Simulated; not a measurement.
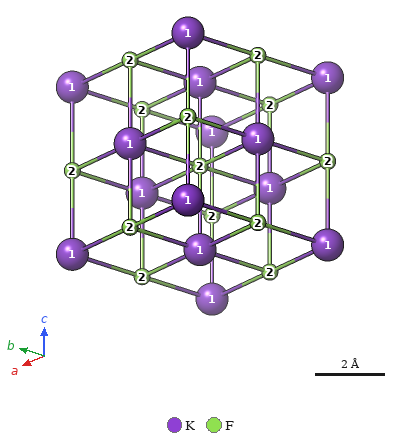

Figure 1. The structure (ball-and-stick view of the cell 4 times as large as that of the calculation, set on its symmetry axes, seen at an oblique angle; atoms are numbered from 1 in the order of the input).

## Run report: KF, single-point calculation

The run: single-point calculation of KF (2 atoms in the cell). Method and program: DFT, r2SCAN, PAW with the program's default frozen-core files, scalar-relativistic; levels and slopes on a fine mesh, no spin polarisation.

The structure derives from an entry of the Crystallography Open Database. Figures and captions count atoms from 1; the log counts them from 0 in places.

The input
```yaml
crystal:
  lattice:
    - [2.65879514957, 2.65879514957, 0.0]
    - [-2.65879514957, 2.65879514957, 0.0]
    - [0.0, 2.65879514957, 2.65879514957]
  atoms:
    - { symbol: K, position: [0.0, 0.0, 0.0] }
    - { symbol: F, position: [0.5, 0.5, 0.0] }
kpoints:
  mp_grid: { grid: [8, 8, 8] }
scf:
  occupations: { method: fixed }
hamiltonian:
  xc: r2scan
  pseudopotentials: { kind: paw }
output:
  forces: true
  stress: true
  eigenvalues: true
  eigenstates:
    nscf_kmesh: { grid: [12, 12, 12] }
    de_dk: true
    e_range: [-9, 16.90929799406]
checkpoint:
  write: ck
  write_wavefunctions: false
```

Run as:
```bash
dft run input.yaml --threads 1 --pin off --max-ram 3072MiB --backend cpu --events-out ev --progress --plain --runs-dir out
```

Log
```
Engine: dft, aarch64-unknown-linux-gnu
Pseudopotentials: kind: paw
Pseudopotential: K, paw, valence charge 9, recommended cutoff 500 eV (meta_gga), K.paw
Pseudopotential: F, paw, valence charge 7, recommended cutoff 500 eV (meta_gga), F.paw
Functional definition: r2SCAN
  parameter k0 = 0.174
  parameter k1 = 0.065
  parameter a1 = 4.9479
  exchange = r2scan_x(k0 = k0, k1 = k1, a1 = a1)
  correlation = r2scan_c
Crystal: 2 atoms, lattice volume = 37.591 Å³
Basis set: ecut = 500 eV, 941 PW (Γ), exchange–correlation on 120×120×120 points (64 copies of the dense FFT grid, shifted against one another)
Bands: 12, of which v1, the nominal top of the filled ones, is band 8 counted from 1 (7 counted from 0)
Symmetry: 48 space group operations
Space group: Fm-3m (ITA 225), of the structure as read, at distance tolerance 3.3e-5 Å
k-points: 29 of 512
Non-local potential: K, projectors of the file, l = 0: 3, l = 1: 2, l = 2: 2
Non-local potential: F, projectors of the file, l = 0: 2, l = 1: 2, l = 2: 1
PAW form: soft (Blöchl's): semilocal exchange-correlation on the pseudo side does not see the compensation charge
PAW frozen core: K, regenerated for the run's functional (the file was generated under x = pbe(κ = 0.804, μ = 0.2195149727645171), c = pbe(β = 0.06672455060314922))
PAW frozen core: F, regenerated for the run's functional (the file was generated under x = pbe(κ = 0.804, μ = 0.2195149727645171), c = pbe(β = 0.06672455060314922))
PAW one-centre angular grid: K, 302 points (default); XC on 160 Gauss nodes
PAW one-centre angular grid: F, 302 points (default); XC on 160 Gauss nodes
Initial density: superposition of atomic densities (neutral atoms: chi_scale 0, normalization atom), corrected by the library's trained network
Initial wavefunctions: pseudopotential atomic-orbital guess
Functional: x = r2scan, c = r2scan; τ floored in thin density (d = 2e-4 eV/Å³)
SCF iter   1: F=—  HF=-2355.152268 eV  |F-HF|=—  |Δ(HF+E_count)|=         —  Δρ=7.44e-3  dr2=1.92e-2  dr2_τ=2.75e-2  ethr=1.77e-3  ⟨swp⟩=4.2  Hψ=1887  notcnv=0  defer=46
preconditioner: auto → none  [insulator: Δε(μ)=7.221 eV  Ē_g=18.841 eV  n_scr=14 (ndim 8)  ℏωp=22.7 eV  f_vac=0.128  ε∞_Penn≈2.4]
SCF iter   2: F=—  HF=-2355.192590 eV  |F-HF|=—  |Δ(HF+E_count)|=   4.03e-2  Δρ=5.29e-3  dr2=3.80e-3  dr2_τ=8.71e-4  ethr=1.20e-4  ⟨swp⟩=3.0  Hψ=889  notcnv=0  defer=54
SCF iter   3: F=—  HF=-2355.191697 eV  |F-HF|=—  |Δ(HF+E_count)|=   8.92e-4  Δρ=1.52e-3  dr2=3.11e-4  dr2_τ=5.98e-5  ethr=2.37e-5  ⟨swp⟩=2.0  Hψ=611  notcnv=0  defer=55
SCF iter   4: F=—  HF=-2355.191668 eV  |F-HF|=—  |Δ(HF+E_count)|=   2.91e-5  Δρ=2.21e-4  dr2=4.14e-6  dr2_τ=1.96e-6  ethr=1.94e-6  ⟨swp⟩=3.0  Hψ=554  notcnv=0  defer=56
SCF iter   5: F=—  HF=-2355.191669 eV  |F-HF|=—  |Δ(HF+E_count)|=   9.67e-7  Δρ=3.08e-5  dr2=1.24e-7  dr2_τ=4.01e-8  ethr=2.59e-8  ⟨swp⟩=2.3  Hψ=570  notcnv=0
SCF iter   6: F=—  HF=-2355.191670 eV  |F-HF|=—  |Δ(HF+E_count)|=   5.95e-7  Δρ=5.48e-6  dr2=4.52e-9  dr2_τ=1.16e-9  ethr=7.75e-10  ⟨swp⟩=2.5  Hψ=558  notcnv=0
SCF iter   7: F=—  HF=-2355.191670 eV  |F-HF|=—  |Δ(HF+E_count)|=   5.96e-9  Δρ=2.69e-7  dr2=1.21e-11  dr2_τ=4.75e-12  ethr=2.83e-11  ⟨swp⟩=2.0  Hψ=551  notcnv=0
SCF iter   8: F=-2355.191670 eV  HF=-2355.191670 eV  |F-HF|=9.09e-13  |Δ(HF+E_count)|=  2.09e-11  Δρ=4.50e-8  dr2=6.31e-13  dr2_τ=1.06e-13  ethr=1.00e-12  ⟨swp⟩=6.1  Hψ=1905  notcnv=0
SCF 1 converged in 8 iterations: F = -2355.191670 eV  dr2 = 6.31e-13
  greatest PAW one-centre occupation: 0.989 electrons in one spin orbital (limit 2), on the K atom at site 0 (counted from 0), in its partial waves of l = 0
```

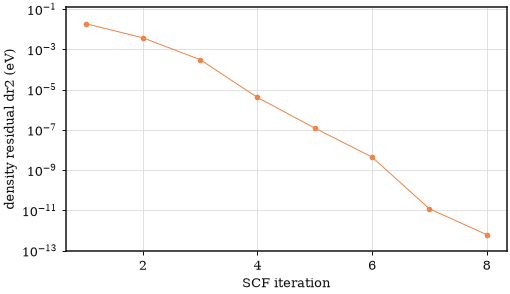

Figure 2. Convergence of the self-consistent field: density residual dr2 against the SCF iteration. The residual falls at every step.

```
NSCF: frozen V_eff on 72 k-points
SCF converged after 8 iterations
Free energy (F): -2355.191670 eV
Harris-Foulkes:  -2355.191670 eV  (|F-HF|=9.09e-13)
Internal energy: -2355.191670 eV  (E = F + TS)
E sigma→0 (E₀):  -2355.191670 eV
Fermi energy:    1.016919 eV
--- Per-component energies (eV) ---
  E_band       = -136.908000
  E_kinetic    = 463.808272
  E_local      = -1104.684208  (includes V_loc(G=0)·N_el)
  E_nonlocal   = 85.247037
  E_hartree    = 398.874961
  E_xc         = -214.610028
  E_vxc        = -304.753719  (∫ρ·V_xc dr)
  E_paw        = -990.687771  (= ΣΔE_a)
  E_vpaw       = -94.248407  (= ΣTr[D̂ρ^β])
  E_aug_tail   = 0.001028  (compensation charges beyond the density's cutoff)
  E_vtau       = 19.972082  (kinetic-family band-sum trace: ∫τ·v_τ [+ j·A + Jᵃ·Aᵃ] dr)
  E_ewald      = -992.913385
  E_core_change = -0.227577  (= ΣΔE_core)
  E_smearing   = -0.000000  (= −TS)
  E_closure    = 0.000000  (closes the sum)
  Σ components = -2355.191670   (vs F -2355.191670, Δ=0.00e0)
--- Forces (eV/Å), atoms counted from 1 ---
  atom   1  K     -0.00000000     0.00000000    -0.00000000
  atom   2  F      0.00000000    -0.00000000     0.00000000
  max |Σ_I F_I| component: 1.02e-29 eV/Å
--- Stress (GPa, compression-positive) ---
        0.012746       0.000000       0.000000
       -0.000000       0.012746       0.000000
       -0.000000      -0.000000       0.012746
  P = ⅓ Tr σ = 0.0127 GPa (0.127 kbar)
--- Band table (eV; the first three rows and the last of 29) ---
  k-point 0: bands = ["-25.9832", "-18.7801", "-8.4542", "-8.4542", "-8.4542", "1.0169", "1.0169", "1.0169", "7.9262", "12.5164", "12.5164", "12.5164"]
  k-point 1: bands = ["-25.9636", "-18.7963", "-8.4864", "-8.4864", "-8.4733", "0.7764", "0.9998", "0.9998", "8.4848", "11.8943", "12.9335", "12.9335"]
  k-point 2: bands = ["-25.9183", "-18.8184", "-8.6181", "-8.5645", "-8.5645", "0.5365", "0.9738", "0.9738", "9.7787", "10.8422", "14.0256", "14.0256"]
  k-point 28: bands = ["-25.8555", "-18.8319", "-8.8593", "-8.8593", "-8.5440", "0.6149", "0.8697", "0.8697", "11.4030", "11.4030", "13.2296", "15.4660"]
--- Fermi surface from the table of eigenstates not read: on its mesh, or on one of the eight of every second point, the electrons fill whole bands (an insulator's do; a metal wants a denser output.eigenstates.nscf_kmesh) ---
```

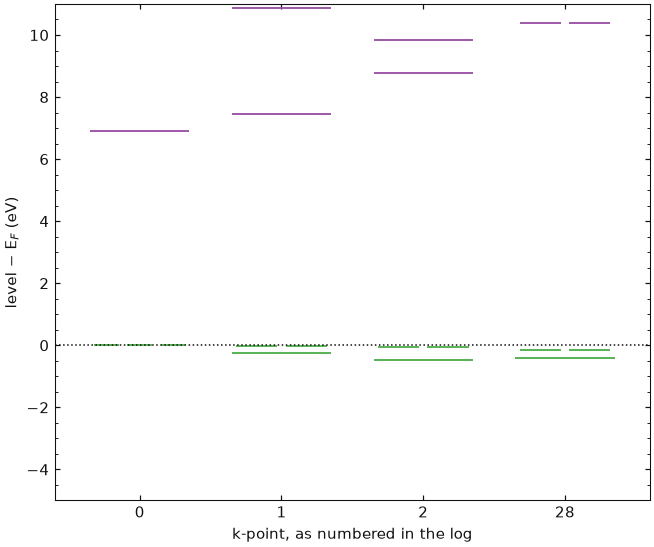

Figure 3. Kohn–Sham levels near the Fermi level (dotted) at the few k-points that the log prints; levels within 0.02 eV of each other stand side by side. Among these points the highest filled and lowest empty levels are 6.91 eV apart, which is the gap on the mesh.

Summary

```tsv
quantity	value
outcome	converged
space group (tolerance 0.01 Å)	Fm-3m (225)
electrons treated	16
free energy	−2355.1917 eV
Fermi energy	1.017 eV
gap on the k-point mesh	6.91 eV
pressure	0.01 GPa
largest force (length of the vector)	under 0.001 eV/Å
hardware	1 thread of Arm Neoverse V1, 24 GiB of memory available, shared host
wall time	6.4 s
peak memory	0.39 GiB
```
